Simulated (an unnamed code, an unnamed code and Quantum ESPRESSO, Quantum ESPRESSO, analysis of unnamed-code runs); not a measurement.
## Do two programs agree on N_i in AlN (P6_3mc)? (unnamed code and Quantum ESPRESSO)

Aim: the levels of N_i in AlN (P6_3mc) from two independent programs, on the same model: a cell of 72 host atoms with 1 N put in. One script applies the same correction to both.

Calculated with the unnamed code and Quantum ESPRESSO; two programs on one cell.

## Step 1: The starting structure

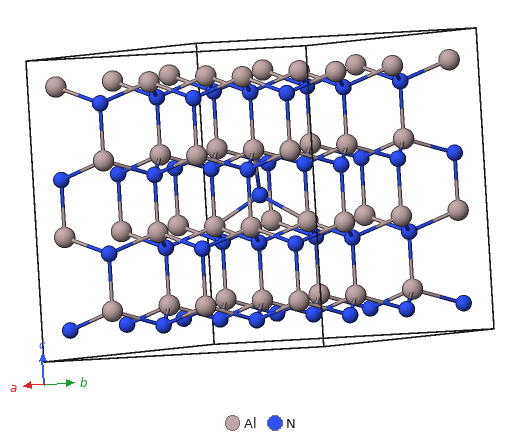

Start, viewed slightly off an axis; aluminium light grey, nitrogen blue. Some periodic images of atoms are drawn too.

The cell holds 73 atoms: 36 Al and 37 N. Cell: a = 9.345 Å, b = 9.345 Å, c = 9.978 Å, α = 90.0°, β = 90.0°, γ = 120.0°. It derives from AlN (space group P6_3mc). Nearest the centre at fractional (0.768, 0.717, 0.095): N73 at 0.00 Å, Al65 at 1.83 Å, N71 at 1.83 Å, Al62 at 1.83 Å, N60 at 1.83 Å, Al70 at 1.83 Å, N68 at 1.83 Å, N39 at 2.79 Å.

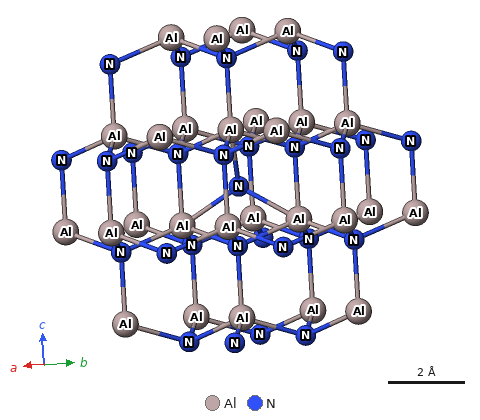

The atoms within 5 Å of the centre.

Coordinates:

```
CELL_PARAMETERS angstrom
9.34497 0.00000 0.00000
-4.67248 8.09298 0.00000
0.00000 0.00000 9.97783
ATOMIC_POSITIONS crystal
Al 0.22222 0.11111 0.24956
Al 0.11111 0.22222 0.49956
N 0.22222 0.11111 0.44044
N 0.11111 0.22222 0.19044
Al 0.22222 0.11111 0.74956
Al 0.11111 0.22222 0.99956
N 0.22222 0.11111 0.94044
N 0.11111 0.22222 0.69044
Al 0.22222 0.44444 0.24956
Al 0.11111 0.55556 0.49956
N 0.22222 0.44444 0.44044
N 0.11111 0.55556 0.19044
Al 0.22222 0.44444 0.74956
Al 0.11111 0.55556 0.99956
N 0.22222 0.44444 0.94044
N 0.11111 0.55556 0.69044
Al 0.22222 0.77778 0.24956
Al 0.11111 0.88889 0.49956
N 0.22222 0.77778 0.44044
N 0.11111 0.88889 0.19044
Al 0.22222 0.77778 0.74956
Al 0.11111 0.88889 0.99956
N 0.22222 0.77778 0.94044
N 0.11111 0.88889 0.69044
Al 0.55556 0.11111 0.24956
Al 0.44444 0.22222 0.49956
N 0.55556 0.11111 0.44044
N 0.44444 0.22222 0.19044
Al 0.55556 0.11111 0.74956
Al 0.44444 0.22222 0.99956
N 0.55556 0.11111 0.94044
N 0.44444 0.22222 0.69044
Al 0.55556 0.44444 0.24956
Al 0.44444 0.55556 0.49956
N 0.55556 0.44444 0.44044
N 0.44444 0.55556 0.19044
Al 0.55556 0.44444 0.74956
Al 0.44444 0.55556 0.99956
N 0.55556 0.44444 0.94044
N 0.44444 0.55556 0.69044
Al 0.55556 0.77778 0.24956
Al 0.44444 0.88889 0.49956
N 0.55556 0.77778 0.44044
N 0.44444 0.88889 0.19044
Al 0.55556 0.77778 0.74956
Al 0.44444 0.88889 0.99956
N 0.55556 0.77778 0.94044
N 0.44444 0.88889 0.69044
Al 0.88889 0.11111 0.24956
Al 0.77778 0.22222 0.49956
N 0.88889 0.11111 0.44044
N 0.77778 0.22222 0.19044
Al 0.88889 0.11111 0.74956
Al 0.77778 0.22222 0.99956
N 0.88889 0.11111 0.94044
N 0.77778 0.22222 0.69044
Al 0.88889 0.44444 0.24956
Al 0.77778 0.55556 0.49956
N 0.88889 0.44444 0.44044
N 0.77778 0.55556 0.19044
Al 0.88889 0.44444 0.74956
Al 0.77778 0.55556 0.99956
N 0.88889 0.44444 0.94044
N 0.77778 0.55556 0.69044
Al 0.88889 0.77778 0.24956
Al 0.77778 0.88889 0.49956
N 0.88889 0.77778 0.44044
N 0.77778 0.88889 0.19044
Al 0.88889 0.77778 0.74956
Al 0.77778 0.88889 0.99956
N 0.88889 0.77778 0.94044
N 0.77778 0.88889 0.69044
N 0.76830 0.71749 0.09500
```

Screening for the image-charge correction: ε∞ = (4.51, 4.51, 4.73) along x, y and z, ε0 = (8.19, 8.19, 9.69) along x, y and z, from a response run on this crystal (DFPT, PBEsol, ph.x of Quantum ESPRESSO) at that run's own cell.

The cell's shortest repeat is 9.3 Å.

## Step 2: unnamed code: the charge states

Each charge needs its own total energy at its own relaxed structure. The first state starts from small random displacements of the atoms near the defect, and the others from the structure of a charge already relaxed. A uniform background keeps charged cells neutral.

Method: plane-wave PAW DFT, PBEsol. One state in full; the table below says how the others differ.

Contents of input.yaml:

```yaml
crystal:
  lattice:
    - [9.3449670082, 8.62e-08, 0.0]
    - [-4.6724835787, 8.0929787835, 0.0]
    - [0.0, 0.0, 9.9778324024]
  atoms:
    - { symbol: Al, position: [0.2222222222, 0.1111111111, 0.249560765] }
    - { symbol: Al, position: [0.1111111111, 0.2222222222, 0.499560765] }
    - { symbol: "N", position: [0.2222222222, 0.1111111111, 0.440439235] }
    - { symbol: "N", position: [0.1111111111, 0.2222222222, 0.190439235] }
    - { symbol: Al, position: [0.2222222222, 0.1111111111, 0.749560765] }
    - { symbol: Al, position: [0.1111111111, 0.2222222222, 0.999560765] }
    - { symbol: "N", position: [0.2222222222, 0.1111111111, 0.940439235] }
    - { symbol: "N", position: [0.1111111111, 0.2222222222, 0.690439235] }
    - { symbol: Al, position: [0.2222222222, 0.4444444444, 0.249560765] }
    - { symbol: Al, position: [0.1111111111, 0.5555555556, 0.499560765] }
    - { symbol: "N", position: [0.2222222222, 0.4444444444, 0.440439235] }
    - { symbol: "N", position: [0.1111111111, 0.5555555556, 0.190439235] }
    - { symbol: Al, position: [0.2222222222, 0.4444444444, 0.749560765] }
    - { symbol: Al, position: [0.1111111111, 0.5555555556, 0.999560765] }
    - { symbol: "N", position: [0.2222222222, 0.4444444444, 0.940439235] }
    - { symbol: "N", position: [0.1111111111, 0.5555555556, 0.690439235] }
    - { symbol: Al, position: [0.2222222222, 0.7777777778, 0.249560765] }
    - { symbol: Al, position: [0.1111111111, 0.8888888889, 0.499560765] }
    - { symbol: "N", position: [0.2222222222, 0.7777777778, 0.440439235] }
    - { symbol: "N", position: [0.1147121637, 0.888369685, 0.1869954049] }
    - { symbol: Al, position: [0.2222222222, 0.7777777778, 0.749560765] }
    - { symbol: Al, position: [0.1067062694, 0.8884109869, 1.0026813423] }
    - { symbol: "N", position: [0.2222222222, 0.7777777778, 0.940439235] }
    - { symbol: "N", position: [0.1111111111, 0.8888888889, 0.690439235] }
    - { symbol: Al, position: [0.5555555556, 0.1111111111, 0.249560765] }
    - { symbol: Al, position: [0.4444444444, 0.2222222222, 0.499560765] }
    - { symbol: "N", position: [0.5555555556, 0.1111111111, 0.440439235] }
    - { symbol: "N", position: [0.4444444444, 0.2222222222, 0.190439235] }
    - { symbol: Al, position: [0.5555555556, 0.1111111111, 0.749560765] }
    - { symbol: Al, position: [0.4444444444, 0.2222222222, 0.999560765] }
    - { symbol: "N", position: [0.5555555556, 0.1111111111, 0.940439235] }
    - { symbol: "N", position: [0.4444444444, 0.2222222222, 0.690439235] }
    - { symbol: Al, position: [0.5521287363, 0.4383381865, 0.24888336] }
    - { symbol: Al, position: [0.4444444444, 0.5555555556, 0.499560765] }
    - { symbol: "N", position: [0.5555555556, 0.4444444444, 0.440439235] }
    - { symbol: "N", position: [0.4503609567, 0.5581030051, 0.1890485052] }
    - { symbol: Al, position: [0.5555555556, 0.4444444444, 0.749560765] }
    - { symbol: Al, position: [0.4451251, 0.5535931179, 1.0040502004] }
    - { symbol: "N", position: [0.5533306029, 0.4463424747, 0.9367103566] }
    - { symbol: "N", position: [0.4444444444, 0.5555555556, 0.690439235] }
    - { symbol: Al, position: [0.5575173156, 0.7746159808, 0.2523040473] }
    - { symbol: Al, position: [0.4444444444, 0.8888888889, 0.499560765] }
    - { symbol: "N", position: [0.5555555556, 0.7777777778, 0.440439235] }
    - { symbol: "N", position: [0.4444444444, 0.8888888889, 0.190439235] }
    - { symbol: Al, position: [0.5555555556, 0.7777777778, 0.749560765] }
    - { symbol: Al, position: [0.4444444444, 0.8888888889, 0.999560765] }
    - { symbol: "N", position: [0.5565885661, 0.7745599647, 0.936949687] }
    - { symbol: "N", position: [0.4444444444, 0.8888888889, 0.690439235] }
    - { symbol: Al, position: [0.8888888889, 0.1111111111, 0.249560765] }
    - { symbol: Al, position: [0.7777777778, 0.2222222222, 0.499560765] }
    - { symbol: "N", position: [0.8888888889, 0.1111111111, 0.440439235] }
    - { symbol: "N", position: [0.7777777778, 0.2222222222, 0.190439235] }
    - { symbol: Al, position: [0.8888888889, 0.1111111111, 0.749560765] }
    - { symbol: Al, position: [0.7777777778, 0.2222222222, 0.999560765] }
    - { symbol: "N", position: [0.8888888889, 0.1111111111, 0.940439235] }
    - { symbol: "N", position: [0.7777777778, 0.2222222222, 0.690439235] }
    - { symbol: Al, position: [0.8888888889, 0.4444444444, 0.249560765] }
    - { symbol: Al, position: [0.7777777778, 0.5555555556, 0.499560765] }
    - { symbol: "N", position: [0.8888888889, 0.4444444444, 0.440439235] }
    - { symbol: "N", position: [0.7828606966, 0.5576503182, 0.1876215695] }
    - { symbol: Al, position: [0.8888888889, 0.4444444444, 0.749560765] }
    - { symbol: Al, position: [0.7779010884, 0.5606097187, 0.9977614161] }
    - { symbol: "N", position: [0.8888888889, 0.4444444444, 0.940439235] }
    - { symbol: "N", position: [0.7777777778, 0.5555555556, 0.690439235] }
    - { symbol: Al, position: [0.8925115717, 0.7819568219, 0.2529607539] }
    - { symbol: Al, position: [0.7777777778, 0.8888888889, 0.499560765] }
    - { symbol: "N", position: [0.8932808118, 0.7773981207, 0.4430087611] }
    - { symbol: "N", position: [0.7778241652, 0.886807129, 0.1858323699] }
    - { symbol: Al, position: [0.8941614848, 0.7792872526, 0.751949969] }
    - { symbol: Al, position: [0.7749589086, 0.8829190874, 0.9982796426] }
    - { symbol: "N", position: [0.8906159469, 0.7792305378, 0.9356596542] }
    - { symbol: "N", position: [0.7777777778, 0.8888888889, 0.690439235] }
    - { symbol: "N", position: [0.7715541662, 0.7174935748, 0.09898366] }
total_charge: -3
basis:
  ecutwfc: 420
  xc_grid: 2
hamiltonian:
  xc: pbesol
  pseudopotentials: { kind: paw, paw: { folder: soft_1 }, xc_functional: pbe }
kpoints:
  mp_grid: { grid: [1, 1, 1], shift: [0.25, 0.25, 0.25] }
scf:
  occupations: { method: fixed }
  max_iter: 100
output:
  forces: true
  eigenvalues: unsolved
  write_density: true
  write_potential: true
  volumetric_format: npy
relax:
  f_tol: 0.02
  max_steps: 70
```

Run with:

```sh
$ dft run input.yaml --threads 4 --pin off --max-ram 16015MiB --backend cpu --events-out ev --progress --plain --runs-dir out
```

Numbers of over 12 decimals in the logs are rounded to 6 here.

What it wrote:

```text
[... repeated set-up lines and file paths are left out, and long positions are rounded to six places ...]
settings of this run that can trade accuracy for cost: output.eigenvalues: unsolved. Do not mix this run's numbers with those of runs without the same settings; the input reference describes each key
The last accepted step is kept in <dir> (removed where the run ends without a failure and the disk answers)
Engine: dft, x86_64-unknown-linux-gnu
Pseudopotentials: kind: paw
Pseudopotential: Al, paw, valence charge 3, recommended cutoff 420 eV (normal), soft_1/Al.paw
Pseudopotential: N, paw, valence charge 5, recommended cutoff 420 eV (normal), soft_1/N.paw
Functional definition: PBEsol
  exchange = pbesol_x
  correlation = pbesol_c
Crystal: 73 atoms, lattice volume = 754.610 Å³
Basis set: ecut = 420 eV, 14781 PW (Γ), exchange–correlation on 128×128×144 points (8 copies of the dense FFT grid, shifted against one another)
[...]
- { symbol: Al, position: [0.113253, 0.222381, 0.506043] }
    [... 33 atoms left out ...]
    - { symbol: N, position: [0.412937, 0.539821, 0.207858] }
    [... 1 atom left out ...]
    - { symbol: Al, position: [0.464352, 0.565282, 1.013073] }
    [... 2 atoms left out ...]
    - { symbol: Al, position: [0.567040, 0.768489, 0.236859] }
    [... 18 atoms left out ...]
    - { symbol: N, position: [0.796508, 0.539368, 0.206940] }
    [... 1 atom left out ...]
    - { symbol: Al, position: [0.770682, 0.565118, 1.012729] }
    [... 2 atoms left out ...]
    - { symbol: Al, position: [0.869916, 0.768031, 0.236443] }
    [... 2 atoms left out ...]
    - { symbol: N, position: [0.795597, 0.922609, 0.208051] }
    [... 1 atom left out ...]
    - { symbol: Al, position: [0.770321, 0.871325, 1.013069] }
    - { symbol: N, position: [0.900510, 0.783781, 0.928821] }
    [... 1 atom left out ...]
    - { symbol: N, position: [0.668779, 0.667038, 0.109710] }
settings of this run that can trade accuracy for cost: output.eigenvalues: unsolved. Do not mix this run's numbers with those of runs without the same settings; the input reference describes each key
[key lines of the parts left out:]
SCF converged after 5 iterations
Free energy (F): -32959.941926 eV
Fermi energy:    8.877607 eV
```

Elapsed: 22 s, on 4 threads of AMD EPYC 9R45, shared host; peak memory 1.2 GiB.

The runs, on 4 threads of AMD EPYC 9R45, shared host:

```csv
charge,moment held (μB),k-points,occupations,outcome,force calls,largest force component (eV/Å),time
−3,no spin,"one point at (¼, ¼, ¼)",fixed,converged,9,0.010,22 s
−1,no spin,"one point at (¼, ¼, ¼)",fixed,converged,16,0.0056,43 s
+1,no spin,"one point at (¼, ¼, ¼)",fixed,not converged,-,-,15 s
+1,no spin,"one point at (¼, ¼, ¼)",0.01 eV wide,converged,10,0.019,25 s
−3,2,"one point at (¼, ¼, ¼)",fixed,converged,9,0.016,48 s
−2,1,"one point at (¼, ¼, ¼)",fixed,converged,10,0.0077,50 s
0,1,"one point at (¼, ¼, ¼)",fixed,converged,8,0.014,40 s
```

(Continued in part 2 of 2.)

[Logs are printed without paths, hosts, clocks, repeated set-up lines and the standing remarks that a program may print on its own settings, such as how far it seeks lower states.]

[Hosts, paths, dates, database ids (printed as entryN), source tags and the programs' standing remarks are cut or masked in the printed files.]

[Where a table of states has a column of steps, it counts the stored structures, which are thinned; the runs took as many ionic steps or more.]

[For some hosts the program warned that the k-mesh of the response run may be too coarse for force constants and the static dielectric constant; such warnings are not shown here.]

[This study's Quantum ESPRESSO runs used version 7.5.]
